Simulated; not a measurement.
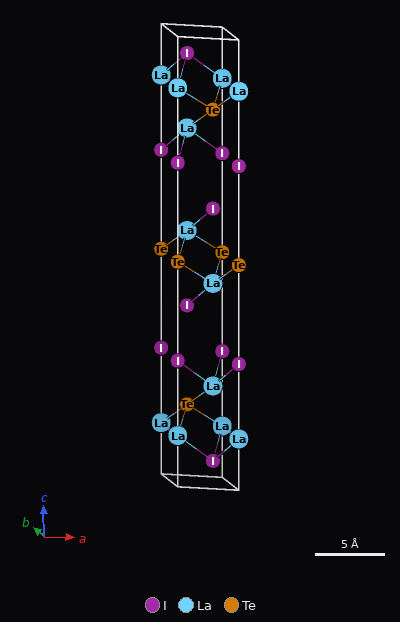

Fig. 1: The input geometry (ball-and-stick view of the cell 3 times as large as that of the calculation, set on its symmetry axes, seen slightly off an axis). An atom can appear more than once, as a periodic image.

Geometry relaxation, with input and output: La₂TeI₂ (part 1 of 3)

System: La₂TeI₂ (5 atoms in the cell).
Method: DFT, PBE, plane waves, PAW, Ueff = 4 eV on La f, no spin polarisation.

The structure derives from a Materials Project entry.

Input:
```yaml
crystal:
  lattice:
    - [2.29104552, 1.32273575, 11.14058686]
    - [-2.29104552, 1.32273575, 11.14058686]
    - [0.0, -2.64547149, 11.14058686]
  atoms:
    - { symbol: I, position: [0.28018112, 0.28018112, 0.28018112] }
    - { symbol: I, position: [0.71981888, 0.71981888, 0.71981888] }
    - { symbol: La, position: [0.11391073, 0.11391073, 0.11391073] }
    - { symbol: La, position: [0.88608927, 0.88608927, 0.88608927] }
    - { symbol: Te, position: [0.5, 0.5, 0.5] }
basis:
  ecutwfc: 420
kpoints:
  mp_grid: { grid: [9, 9, 9] }
hamiltonian:
  xc: pbe
  hubbard: { sites: [{ species: La, l: f, u_eff: 4.0 }], double_counting: amf }
scf:
  occupations: { method: gaussian, width: 0.05 }
output:
  forces: true
  eigenvalues: true
  stress: true
relax:
  adjacent_minimum: "off"
  f_tol: 0.005
  max_steps: 80
  cell: { stress_tol: 0.05 }
```

Run as:
```bash
dft run input.yaml --threads 8 --pin off --max-ram 14336MiB --backend cpu --events-out ev --progress --plain --runs-dir out
```

Output:
```
basis.fft_grid_basis auto: the FFT boxes are laid along the combinations [[1, 0, -1], [0, 1, -1], [0, 0, 1]] of the cell's own vectors, 4.582, 4.582 and 11.450 Å long. The dense box has 32×32×80 points. Along the cell's own vectors, as sized, it would have 80×80×80, 6.25 times as many. Of the 12 symmetry operations that the crystal satisfies within crystal.symmetry.tolerance (time reversal apart; of a slab, those that keep its plane) the dense box along the cell's own vectors carries 12, and the one as laid loses 8 of those. basis.fft_grid_basis: typed keeps the cell's own vectors: state it where this run's energies or levels are differenced outside the engine with another run's, or held beside a run that keeps those vectors.
I: projections on atomic orbitals take those of the free atom [Kr] 4d10 5s2 5p5, of charge +0.00 (hamiltonian.pseudopotentials.projection_atoms); the dataset's partial waves leave at most 9.4e-6 of an orbital's norm unspanned inside its sphere
La: projections on atomic orbitals take those of the free atom [Kr 4d10] 4f0 5s2 5p6 5d1 6s2, of charge +0.00 (hamiltonian.pseudopotentials.projection_atoms); the dataset's partial waves leave at most 1.9e-5 of an orbital's norm unspanned inside its sphere
Te: projections on atomic orbitals take those of the free atom [Kr] 4d10 5s2 5p4, of charge +0.00 (hamiltonian.pseudopotentials.projection_atoms); the dataset's partial waves leave at most 7.8e-6 of an orbital's norm unspanned inside its sphere
Engine: dft, x86_64-unknown-linux-gnu
Pseudopotentials: kind: paw
Pseudopotential: I, paw, valence charge 17, recommended cutoff 420 eV (normal), I.paw
Pseudopotential: La, paw, valence charge 11, recommended cutoff 420 eV (normal), La.paw
Pseudopotential: Te, paw, valence charge 16, recommended cutoff 420 eV (normal), Te.paw
Functional definition: PBE
  parameter kappa = 0.804
  parameter beta = 0.06672455060314922
  exchange = pbe_x(kappa = kappa, mu = beta*pi^2/3)
  correlation = pbe_c(beta = beta)
Crystal: 5 atoms, lattice volume = 202.566 Å³
Basis set: ecut = 420 eV, 3973 PW (Γ), FFT grids on a1−a3, a2−a3, a3, exchange–correlation on 64×64×160 points (8 copies of the dense FFT grid, shifted against one another)
Bands: 44, of which v1, the nominal top of the filled ones, is band 36 counted from 1 (35 counted from 0)
Symmetry: 12 space group operations
Space group: R-3m (ITA 166), of the structure as read, at distance tolerance 5.9e-5 Å
k-points: 85 of 729
Non-local potential: I, projectors of the file, l = 0: 2, l = 1: 2, l = 2: 2, l = 3: 2
Non-local potential: La, projectors of the file, l = 0: 3, l = 1: 2, l = 2: 2, l = 3: 3
Non-local potential: Te, projectors of the file, l = 0: 2, l = 1: 2, l = 2: 2, l = 3: 2
PAW form: soft (Blöchl's): semilocal exchange-correlation on the pseudo side does not see the compensation charge
PAW one-centre angular grid: I, 590 points (default); XC on 64 Gauss nodes
PAW one-centre angular grid: La, 590 points (default); XC on 64 Gauss nodes
PAW one-centre angular grid: Te, 590 points (default); XC on 64 Gauss nodes
Initial density: superposition of atomic densities (chi_scale 0.1, normalization cell, long waves of neutral atoms under a Hubbard term (reshape's long-wave potential 1.60 eV rms, cloud 3.46 Å wide))
Initial wavefunctions: pseudopotential atomic-orbital guess
Functional: x = pbe(κ = 0.804, μ = 0.2195149727645171), c = pbe(β = 0.06672455060314922)
SCF iter   1: F=—  HF=-34534.787297 eV  |F-HF|=—  |Δ(HF+E_count)|=         —  Δρ=3.03e-1  dr2=6.55e2  ethr=3.10e-3  ⟨swp⟩=6.4  Hψ=13657  notcnv=0
preconditioner: auto → LDOS  [metal: Δε(μ)=0.001 eV  Ē_g=3.515 eV  σ=0.050 eV  W_gap=0.01  n_scr=44 (ndim 8)  ℏωp=13.3 eV  f_vac=0.085  D(μ)=78.61/eV (n_scr^D=2002)  β→1.0]
SCF iter   2: F=—  HF=-34483.891772 eV  |F-HF|=—  |Δ(HF+E_count)|=    5.09e1  Δρ=1.14e-1  dr2=7.50e1  ethr=3.10e-3  ⟨swp⟩=10.0  Hψ=20904  notcnv=0  defer=160
SCF iter   3: F=—  HF=-34509.892850 eV  |F-HF|=—  |Δ(HF+E_count)|=    2.60e1  Δρ=5.68e-2  dr2=1.18e1  ethr=3.10e-3  ⟨swp⟩=12.6  Hψ=15263  notcnv=0  defer=299
SCF iter   4: F=—  HF=-34514.097051 eV  |F-HF|=—  |Δ(HF+E_count)|=    4.20e0  Δρ=1.28e-2  dr2=2.99e0  ethr=3.10e-3  ⟨swp⟩=13.2  Hψ=16494  notcnv=0  defer=466
SCF iter   5: F=—  HF=-34513.882600 eV  |F-HF|=—  |Δ(HF+E_count)|=   2.14e-1  Δρ=1.76e-2  dr2=1.62e0  ethr=3.10e-3  ⟨swp⟩=9.5  Hψ=10104  notcnv=0  defer=465
SCF iter   6: F=—  HF=-34513.790821 eV  |F-HF|=—  |Δ(HF+E_count)|=   9.18e-2  Δρ=1.44e-2  dr2=1.15e0  ethr=2.25e-3  ⟨swp⟩=5.4  Hψ=6537  notcnv=0  defer=422
SCF iter   7: F=—  HF=-34513.697380 eV  |F-HF|=—  |Δ(HF+E_count)|=   9.34e-2  Δρ=1.05e-2  dr2=6.26e-1  ethr=1.60e-3  ⟨swp⟩=6.3  Hψ=7116  notcnv=0  defer=481
SCF iter   8: F=—  HF=-34513.612518 eV  |F-HF|=—  |Δ(HF+E_count)|=   8.49e-2  Δρ=5.36e-3  dr2=1.52e-1  ethr=8.69e-4  ⟨swp⟩=6.3  Hψ=7319  notcnv=0  defer=572
SCF iter   9: F=—  HF=-34513.583268 eV  |F-HF|=—  |Δ(HF+E_count)|=   2.93e-2  Δρ=7.01e-4  dr2=2.52e-3  ethr=2.11e-4  ⟨swp⟩=8.1  Hψ=10952  notcnv=0  defer=608
SCF iter  10: F=—  HF=-34513.582962 eV  |F-HF|=—  |Δ(HF+E_count)|=   3.06e-4  Δρ=2.94e-4  dr2=3.13e-4  ethr=3.50e-6  ⟨swp⟩=6.8  Hψ=9504  notcnv=0  defer=470
SCF iter  11: F=—  HF=-34513.582950 eV  |F-HF|=—  |Δ(HF+E_count)|=   1.24e-5  Δρ=1.49e-4  dr2=6.94e-5  ethr=4.35e-7  ⟨swp⟩=5.0  Hψ=8003  notcnv=0  defer=354
SCF iter  12: F=—  HF=-34513.582986 eV  |F-HF|=—  |Δ(HF+E_count)|=   3.58e-5  Δρ=5.50e-5  dr2=6.15e-6  ethr=9.64e-8  ⟨swp⟩=5.4  Hψ=8712  notcnv=0  defer=300
SCF iter  13: F=—  HF=-34513.582986 eV  |F-HF|=—  |Δ(HF+E_count)|=   8.46e-7  Δρ=1.84e-5  dr2=6.66e-7  ethr=8.55e-9  ⟨swp⟩=5.1  Hψ=8207  notcnv=0  defer=265
SCF iter  14: F=—  HF=-34513.582986 eV  |F-HF|=—  |Δ(HF+E_count)|=   6.40e-8  Δρ=6.93e-6  dr2=1.22e-7  ethr=9.25e-10  ⟨swp⟩=4.9  Hψ=9069  notcnv=0  defer=237
SCF iter  15: F=-34513.582986 eV  HF=-34513.582986 eV  |F-HF|=2.44e-8  |Δ(HF+E_count)|=   7.11e-9  Δρ=3.18e-6  dr2=3.09e-8  ethr=1.39e-10  ⟨swp⟩=26.8  Hψ=30757  notcnv=0
SCF 1 converged in 15 iterations: F = -34513.582986 eV  dr2 = 3.09e-8
  greatest PAW one-centre occupation: 0.999 electrons in one spin orbital (limit 2), on the I atom at site 1 (counted from 0), in its partial waves of l = 2
relax step   1: F+E_penalty+E_count = -34513.58298627 eV  Δ(F+E_penalty+E_count) = +0.000e0 eV  max|allowed force component| = 1.093e-1 eV/Å  Δτ_max = 0.0000 Å  P = -0.317 GPa  Ω = 202.566 Å³  (15 SCF iters, dr2 threshold 1.00e-7 eV, accepted)
Crystal: 5 atoms, lattice volume = 206.033 Å³
Basis set: ecut = 420 eV, 4039 PW (Γ), FFT grids on a1−a3, a2−a3, a3, exchange–correlation on 64×64×160 points (8 copies of the dense FFT grid, shifted against one another)
Initial density: handed on by an earlier stage of this run
Initial wavefunctions: those handed on with the density
iter 1 solved again at ethr=5.58e-4 eV; its pass at ethr=3.10e-3 eV (dr2=4.02e-1 eV) is discarded
SCF iter   1: F=—  HF=-34513.695809 eV  |F-HF|=—  |Δ(HF+E_count)|=         —  Δρ=9.21e-3  dr2=4.25e-1  ethr=5.58e-4  ⟨swp⟩=1.6  Hψ=24229  notcnv=0
preconditioner: auto → LDOS  [insulator: Δε(μ)=0.121 eV  Ē_g=6.763 eV  σ=0.050 eV  W_gap=0.60  n_scr=44 (ndim 8)  ℏωp=13.2 eV  f_vac=0.135  D(μ)=2.55/eV (n_scr^D=4)  ε∞_Penn≈4.8  β→1.0]
SCF iter   2: F=—  HF=-34513.781343 eV  |F-HF|=—  |Δ(HF+E_count)|=   8.55e-2  Δρ=1.16e-2  dr2=8.43e-1  ethr=5.58e-4  ⟨swp⟩=6.3  Hψ=10700  notcnv=0  defer=18
SCF iter   3: F=—  HF=-34513.588429 eV  |F-HF|=—  |Δ(HF+E_count)|=   1.93e-1  Δρ=2.95e-3  dr2=4.84e-2  ethr=5.58e-4  ⟨swp⟩=3.6  Hψ=8433  notcnv=0  defer=192
SCF iter   4: F=—  HF=-34513.578560 eV  |F-HF|=—  |Δ(HF+E_count)|=   9.87e-3  Δρ=5.61e-4  dr2=1.86e-3  ethr=6.73e-5  ⟨swp⟩=3.0  Hψ=6878  notcnv=0  defer=192
SCF iter   5: F=—  HF=-34513.578212 eV  |F-HF|=—  |Δ(HF+E_count)|=   3.48e-4  Δρ=2.33e-4  dr2=1.88e-4  ethr=2.58e-6  ⟨swp⟩=4.0  Hψ=8248  notcnv=0  defer=196
SCF iter   6: F=—  HF=-34513.578239 eV  |F-HF|=—  |Δ(HF+E_count)|=   2.67e-5  Δρ=8.02e-5  dr2=1.38e-5  ethr=2.61e-7  ⟨swp⟩=2.2  Hψ=6273  notcnv=0  defer=196
SCF iter   7: F=—  HF=-34513.578241 eV  |F-HF|=—  |Δ(HF+E_count)|=   1.76e-6  Δρ=2.44e-5  dr2=1.20e-6  ethr=1.92e-8  ⟨swp⟩=3.4  Hψ=7135  notcnv=0  defer=196
SCF iter   8: F=-34513.578241 eV  HF=-34513.578241 eV  |F-HF|=4.13e-8  |Δ(HF+E_count)|=   3.46e-7  Δρ=7.85e-6  dr2=9.49e-8  ethr=6.94e-10  ⟨swp⟩=19.6  Hψ=22013  notcnv=0
SCF 2 converged in 8 iterations: F = -34513.578241 eV  dr2 = 9.49e-8
relax step   2: F+E_penalty+E_count = -34513.57824092 eV  Δ(F+E_penalty+E_count) = +4.745e-3 eV  max|allowed force component| = 2.267e-1 eV/Å  Δτ_max = 0.1584 Å  P = +0.664 GPa  Ω = 206.033 Å³  energy of the carried Pulay correction = -2.465e-4 eV  (8 SCF iters, dr2 threshold 5.00e-7 eV, rejected (line search))
Crystal: 5 atoms, lattice volume = 204.559 Å³
Basis set: ecut = 420 eV, 4015 PW (Γ), FFT grids on a1−a3, a2−a3, a3, exchange–correlation on 64×64×160 points (8 copies of the dense FFT grid, shifted against one another)
iter 1 solved again at ethr=1.67e-4 eV; its pass at ethr=3.10e-3 eV (dr2=1.20e-1 eV) is discarded
SCF iter   1: F=—  HF=-34513.628367 eV  |F-HF|=—  |Δ(HF+E_count)|=         —  Δρ=5.26e-3  dr2=1.26e-1  ethr=1.67e-4  ⟨swp⟩=2.0  Hψ=20762  notcnv=0
preconditioner: auto → LDOS  [metal: Δε(μ)=0.043 eV  Ē_g=6.587 eV  σ=0.050 eV  W_gap=0.41  n_scr=44 (ndim 8)  ℏωp=13.2 eV  f_vac=0.108  D(μ)=3.63/eV (n_scr^D=24)  β→1.0]
SCF iter   2: F=—  HF=-34513.630413 eV  |F-HF|=—  |Δ(HF+E_count)|=   2.05e-3  Δρ=5.57e-3  dr2=1.59e-1  ethr=1.67e-4  ⟨swp⟩=5.3  Hψ=9800  notcnv=0  defer=11
SCF iter   3: F=—  HF=-34513.594211 eV  |F-HF|=—  |Δ(HF+E_count)|=   3.62e-2  Δρ=1.03e-3  dr2=7.00e-3  ethr=1.67e-4  ⟨swp⟩=3.4  Hψ=8120  notcnv=0  defer=36
SCF iter   4: F=—  HF=-34513.592861 eV  |F-HF|=—  |Δ(HF+E_count)|=   1.35e-3  Δρ=3.04e-4  dr2=4.52e-4  ethr=9.72e-6  ⟨swp⟩=2.5  Hψ=5339  notcnv=0  defer=36
SCF iter   5: F=—  HF=-34513.592811 eV  |F-HF|=—  |Δ(HF+E_count)|=   5.07e-5  Δρ=1.32e-4  dr2=5.77e-5  ethr=6.28e-7  ⟨swp⟩=2.6  Hψ=5759  notcnv=0  defer=36
SCF iter   6: F=—  HF=-34513.592800 eV  |F-HF|=—  |Δ(HF+E_count)|=   1.08e-5  Δρ=5.09e-5  dr2=7.25e-6  ethr=8.01e-8  ⟨swp⟩=2.4  Hψ=6783  notcnv=0  defer=36
SCF iter   7: F=—  HF=-34513.592802 eV  |F-HF|=—  |Δ(HF+E_count)|=   2.59e-6  Δρ=1.87e-5  dr2=9.17e-7  ethr=1.01e-8  ⟨swp⟩=2.0  Hψ=6738  notcnv=0  defer=37
SCF iter   8: F=—  HF=-34513.592852 eV  |F-HF|=—  |Δ(HF+E_count)|=   4.95e-5  Δρ=6.85e-6  dr2=8.17e-8  ethr=1.27e-9  ⟨swp⟩=2.3  Hψ=5721  notcnv=0  defer=36
SCF iter   9: F=—  HF=-34513.592852 eV  |F-HF|=—  |Δ(HF+E_count)|=   2.35e-8  Δρ=2.00e-6  dr2=7.90e-9  ethr=1.13e-10  ⟨swp⟩=2.5  Hψ=5869  notcnv=0  defer=35
SCF iter  10: F=—  HF=-34513.592852 eV  |F-HF|=—  |Δ(HF+E_count)|=   2.89e-9  Δρ=7.98e-7  dr2=1.37e-9  ethr=1.10e-11  ⟨swp⟩=2.2  Hψ=6589  notcnv=0  defer=35
SCF iter  11: F=—  HF=-34513.592852 eV  |F-HF|=—  |Δ(HF+E_count)|=  3.49e-10  Δρ=3.41e-7  dr2=3.98e-10  ethr=1.91e-12  ⟨swp⟩=2.1  Hψ=5950  notcnv=0  defer=35
SCF iter  12: F=-34513.592852 eV  HF=-34513.592852 eV  |F-HF|=1.46e-11  |Δ(HF+E_count)|=  4.37e-11  Δρ=1.31e-7  dr2=3.51e-11  ethr=1.00e-12  ⟨swp⟩=21.0  Hψ=23778  notcnv=0
the search or the solves at the SCF's close seem to have found levels that the self-consistency loop had missed (the run counts 1). By its estimate they hold under 1e-12 electrons; where the run keeps them, the occupations were computed again with them
SCF 3 converged in 12 iterations: F = -34513.592852 eV  dr2 = 3.51e-11
relax step   3: F+E_penalty+E_count = -34513.59285184 eV  Δ(F+E_penalty+E_count) = -9.866e-3 eV  max|allowed force component| = 1.261e-2 eV/Å  Δτ_max = 0.0767 Å  P = +0.041 GPa  Ω = 204.559 Å³  energy of the carried Pulay correction = -1.422e-4 eV  (12 SCF iters, accepted)
Crystal: 5 atoms, lattice volume = 206.386 Å³
Basis set: ecut = 420 eV, 4047 PW (Γ), FFT grids on a1−a3, a2−a3, a3, exchange–correlation on 64×64×160 points (8 copies of the dense FFT grid, shifted against one another)
iter 1 solved again at ethr=6.50e-5 eV; its pass at ethr=3.10e-3 eV (dr2=4.68e-2 eV) is discarded
```

Timing: the run behind this (5 atoms in its input) took 78 s of wall time on 8 threads of Intel Xeon Platinum 8259CL (Skylake/Cascade Lake), with a peak memory of 2 GiB. The host was shared, and the program was a development build.
